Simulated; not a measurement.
# BeS: vibrational heat capacity

BeS, cubic, space group F4̄3m (No. 216), a = 4.796 Å. The phonons behind the curve were computed with LDA by density-functional perturbation theory on 4 × 4 × 4 wavevectors (a plane-wave cutoff of 420 eV and 8 × 8 × 8 k-points), at the computed lattice constants.

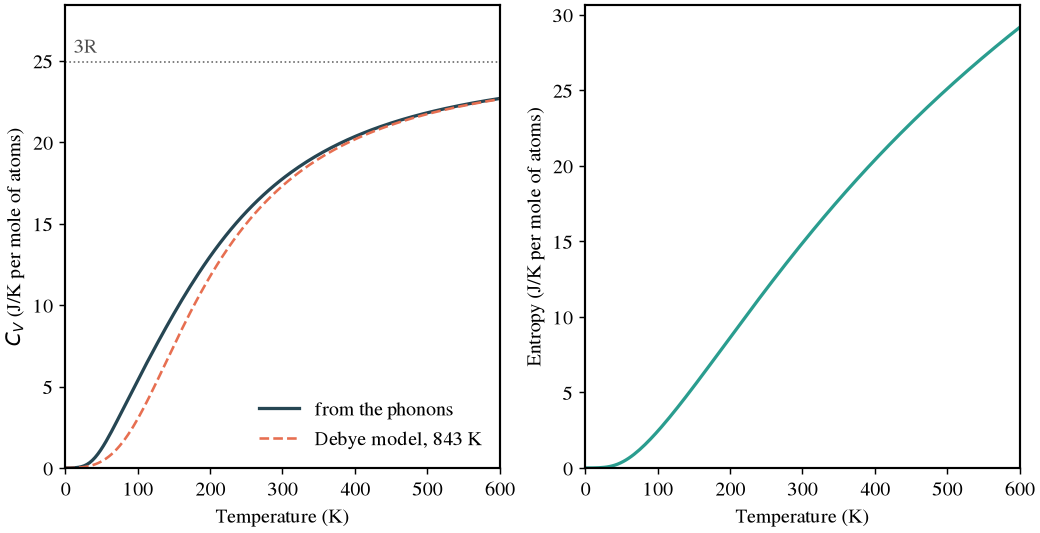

At 300 K the heat capacity is 17.8 J/K per mole of atoms, 71 % of the classical 3R = 24.9. It passes half of the classical value at 192 K. The highest phonon frequency is 680 cm⁻¹, which corresponds to 978 K: far below that temperature the stiffest modes are hardly excited. The dashed line is a Debye model with 843 K, taken from the second moment of the spectrum. It departs most near 109 K, where it is 2.4 J/K lower than the sum over the computed modes. The vibrational entropy at 300 K is 14.9 J/K per mole of atoms. All of this is harmonic, at constant volume.

Run time: 17 s on 4 threads of Arm Neoverse V2, shared host (DFPT phonons, LDA, BeS, 2 atoms, k-mesh 8×8×8, cutoff 420 eV, q-mesh 4×4×4).
